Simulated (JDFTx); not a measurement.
**Band-structure run of KCl**

System: KCl (2 atoms in the cell).
Method: Kohn-Sham DFT of a periodic cell, LDA, SG15-PBE-1.2, no spin polarisation (JDFTx 1.7.0 (patched build)).

The structure derives from an entry of the Crystallography Open Database.

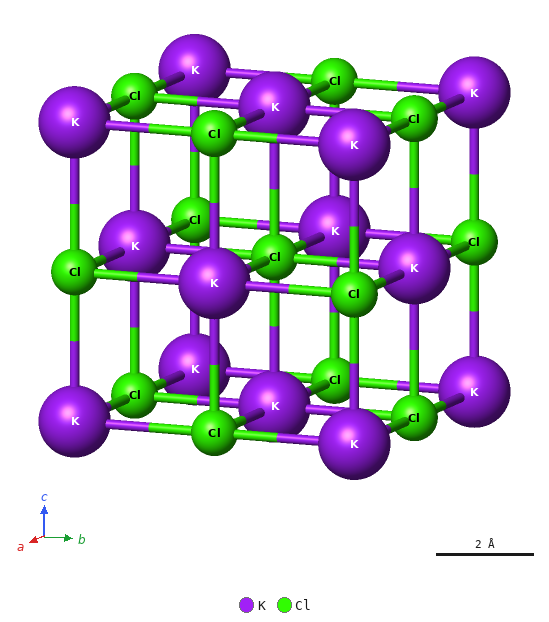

The structure as given in the input (ball-and-stick view of the cell 4 times as large as that of the calculation, set on its symmetry axes, seen slightly off an axis).

Input file:
```
lattice \
    0.0000000000     3.1464700000     3.1464700000 \
    3.1464700000     0.0000000000     3.1464700000 \
    3.1464700000     3.1464700000     0.0000000000
latt-scale 1.889726124626 1.889726124626 1.889726124626
coords-type Lattice
ion K      0.0000000000     0.0000000000     0.0000000000 1
ion Cl     0.5000000000     0.5000000000     0.5000000000 1

ion-species pseudo/K.upf
ion-species pseudo/Cl.upf
elec-cutoff 40 320
elec-ex-corr lda-PW
elec-smearing Fermi 0.0018374661
elec-n-bands 14
electronic-minimize nIterations 30 energyDiffThreshold 1e-06
davidson-band-ratio 1.3
forces-output-coords Cartesian
include path.kpoints
symmetries none
fix-electron-density run.$VAR

dump-name bands.$VAR
dump End Ecomponents EigStats BandEigs Kpoints Forces
```

File path.kpoints:
```
kpoint +0.0000000000 +0.0000000000 +0.0000000000 0.020000000000
kpoint +0.0714285714 +0.0000000000 +0.0714285714 0.020000000000
kpoint +0.1428571429 +0.0000000000 +0.1428571429 0.020000000000
kpoint +0.2142857143 +0.0000000000 +0.2142857143 0.020000000000
kpoint +0.2857142857 +0.0000000000 +0.2857142857 0.020000000000
kpoint +0.3571428571 +0.0000000000 +0.3571428571 0.020000000000
kpoint +0.4285714286 +0.0000000000 +0.4285714286 0.020000000000
kpoint +0.5000000000 +0.0000000000 +0.5000000000 0.020000000000
kpoint +0.5000000000 +0.0833333333 +0.5833333333 0.020000000000
kpoint +0.5000000000 +0.1666666667 +0.6666666667 0.020000000000
kpoint +0.5000000000 +0.2500000000 +0.7500000000 0.020000000000
kpoint +0.4375000000 +0.3125000000 +0.7500000000 0.020000000000
kpoint +0.3750000000 +0.3750000000 +0.7500000000 0.020000000000
kpoint +0.3281250000 +0.3281250000 +0.6562500000 0.020000000000
kpoint +0.2812500000 +0.2812500000 +0.5625000000 0.020000000000
kpoint +0.2343750000 +0.2343750000 +0.4687500000 0.020000000000
kpoint +0.1875000000 +0.1875000000 +0.3750000000 0.020000000000
kpoint +0.1406250000 +0.1406250000 +0.2812500000 0.020000000000
kpoint +0.0937500000 +0.0937500000 +0.1875000000 0.020000000000
kpoint +0.0468750000 +0.0468750000 +0.0937500000 0.020000000000
kpoint +0.0000000000 +0.0000000000 +0.0000000000 0.020000000000
kpoint +0.0833333333 +0.0833333333 +0.0833333333 0.020000000000
kpoint +0.1666666667 +0.1666666667 +0.1666666667 0.020000000000
kpoint +0.2500000000 +0.2500000000 +0.2500000000 0.020000000000
kpoint +0.3333333333 +0.3333333333 +0.3333333333 0.020000000000
kpoint +0.4166666667 +0.4166666667 +0.4166666667 0.020000000000
kpoint +0.5000000000 +0.5000000000 +0.5000000000 0.020000000000
kpoint +0.5250000000 +0.4500000000 +0.5250000000 0.020000000000
kpoint +0.5500000000 +0.4000000000 +0.5500000000 0.020000000000
kpoint +0.5750000000 +0.3500000000 +0.5750000000 0.020000000000
kpoint +0.6000000000 +0.3000000000 +0.6000000000 0.020000000000
kpoint +0.6250000000 +0.2500000000 +0.6250000000 0.020000000000
kpoint +0.5625000000 +0.2500000000 +0.6875000000 0.020000000000
kpoint +0.5000000000 +0.2500000000 +0.7500000000 0.020000000000
kpoint +0.5000000000 +0.2916666667 +0.7083333333 0.020000000000
kpoint +0.5000000000 +0.3333333333 +0.6666666667 0.020000000000
kpoint +0.5000000000 +0.3750000000 +0.6250000000 0.020000000000
kpoint +0.5000000000 +0.4166666667 +0.5833333333 0.020000000000
kpoint +0.5000000000 +0.4583333333 +0.5416666667 0.020000000000
kpoint +0.5000000000 +0.5000000000 +0.5000000000 0.020000000000
kpoint +0.4791666667 +0.4791666667 +0.5416666667 0.020000000000
kpoint +0.4583333333 +0.4583333333 +0.5833333333 0.020000000000
kpoint +0.4375000000 +0.4375000000 +0.6250000000 0.020000000000
kpoint +0.4166666667 +0.4166666667 +0.6666666667 0.020000000000
kpoint +0.3958333333 +0.3958333333 +0.7083333333 0.020000000000
kpoint +0.3750000000 +0.3750000000 +0.7500000000 0.020000000000
kpoint +0.6250000000 +0.2500000000 +0.6250000000 0.020000000000
kpoint +0.5833333333 +0.1666666667 +0.5833333333 0.020000000000
kpoint +0.5416666667 +0.0833333333 +0.5416666667 0.020000000000
kpoint +0.5000000000 +0.0000000000 +0.5000000000 0.020000000000
```

Hardware: 1 thread of Arm Neoverse V2, 24 GiB of memory available, shared host.

Launched with:
```bash
jdftx -c 1 -i bands.in -o bands.out
```

What the program printed:
```
*************** JDFTx 1.7.0 (patched build) ***************

Input parsed successfully to the following command list (including defaults):
[... the input with its defaults ...]

---------- Initializing the Grid ----------
R =
[            0      5.94597      5.94597  ]
[      5.94597            0      5.94597  ]
[      5.94597      5.94597            0  ]
unit cell volume = 420.434
G =
[  -0.528357   0.528357   0.528357  ]
[   0.528357  -0.528357   0.528357  ]
[   0.528357   0.528357  -0.528357  ]
Minimum fftbox size, Smin = [  68  68  68  ]
Chosen fftbox size, S = [  70  70  70  ]

---------- Initializing tighter grid for wavefunction operations ----------
R =
[            0      5.94597      5.94597  ]
[      5.94597            0      5.94597  ]
[      5.94597      5.94597            0  ]
unit cell volume = 420.434
G =
[  -0.528357   0.528357   0.528357  ]
[   0.528357  -0.528357   0.528357  ]
[   0.528357   0.528357  -0.528357  ]
Minimum fftbox size, Smin = [  48  48  48  ]
Chosen fftbox size, S = [  48  48  48  ]

---------- Exchange Correlation functional ----------
Initalized Slater LDA exchange.
Initalized Perdew-Wang LDA correlation.

---------- Setting up pseudopotentials ----------
Width of ionic core gaussian charges (only for fluid interactions / plotting) set to 0

Reading pseudopotential file 'pseudo/K.upf':
  'K' pseudopotential, 'PBE' functional
  WARNING: this pseudopotential is for another kind of functional than that of the calculation, 'lda-PW'.
  Generated using ONCVPSP code by D. R. Hamann
  9 valence electrons, 0 orbitals, 6 projectors, 602 radial grid points, with lMax = 2
  Core radius for overlap checks: 2.06 bohrs.

Reading pseudopotential file 'pseudo/Cl.upf':
  'Cl' pseudopotential, 'PBE' functional
  WARNING: this pseudopotential is for another kind of functional than that of the calculation, 'lda-PW'.
  Generated using ONCVPSP code by D. R. Hamann
  7 valence electrons, 0 orbitals, 4 projectors, 602 radial grid points, with lMax = 1
  Core radius for overlap checks: 2.06 bohrs.

Initialized 2 species with 2 total atoms.

Folded 50 k-points by 1x1x1 to 50 k-points.

---------- Setting up k-points, bands, fillings ----------
No reducable k-points.
Computing the number of bands and number of electrons
Calculating initial fillings.
nElectrons:  16.000000   nBands: 14   nStates: 50

----- Setting up reduced wavefunction bases (one per k-point) -----
average nbasis = 5075.700 , ideal nbasis = 5080.207

---------- Setting up ewald sum ----------
Optimum gaussian width for ewald sums = 2.700555 bohr.
Real space sum over 1331 unit cells with max indices [  5  5  5  ]
Reciprocal space sum over 2197 terms with max indices [  6  6  6  ]

---------- Allocating electronic variables ----------
Reading n from file 'run.n' ... done
Initializing wave functions:  (No orbitals for LCAO)  bandwidth-limited random numbers

----------- Band structure minimization -------------
Minimization will be done independently for each quantum number.

---- Minimization of quantum number:     0  [ +0.0000000 +0.0000000 +0.0000000 ]  0.040000000 ----
BandDavidson: Iter:   0  Eband: +0.153207047098962
BandDavidson: Iter:   1  Eband: +0.023128804433931  dEband: -1.300782e-01
BandDavidson: Iter:   2  Eband: -0.011537840422266  dEband: -3.466664e-02
BandDavidson: Iter:   3  Eband: -0.017560300629286  dEband: -6.022460e-03
[... 946 lines of inner loops ...]
BandDavidson: Iter:  14  Eband: -0.009781321195826  dEband: -1.070549e-06
BandDavidson: Iter:  15  Eband: -0.009781875663722  dEband: -5.544679e-07
BandDavidson: Converged (dEband<1.000000e-06)
	FillingsUpdate:  mu: +0.100000000  nElectrons: 16.000000

Dumping 'bands.eigStats' ...
	eMin: -0.969221 at state 20 ( [ +0.000000 +0.000000 +0.000000 ] spin 0 )
	HOMO: +0.026995 at state 20 ( [ +0.000000 +0.000000 +0.000000 ] spin 0 )
	mu  : +0.100000
	LUMO: +0.197225 at state 20 ( [ +0.000000 +0.000000 +0.000000 ] spin 0 )
	eMax: +0.452422 at state 14 ( [ +0.281250 +0.281250 -0.437500 ] spin 0 )
	HOMO-LUMO gap: +0.170230
	Optical gap  : +0.170230 at state 20 ( [ +0.000000 +0.000000 +0.000000 ] spin 0 )
Done!
```

Key numbers:

- outcome: converged
- space group (tolerance 0.01 Å): Fm-3m (225)
- electrons treated: 16
- gap on the band path: 4.63 eV
- wall time: 55 s
- peak memory: 0.11 GiB

Remarks:

The settings depart from the standard set-up of this series, which can bear on the numbers. Notes on the run: WARNING: this pseudopotential is for another kind of functional than that of the calculation, 'lda-PW'. Points of doubt noted for this run: coarse mesh.
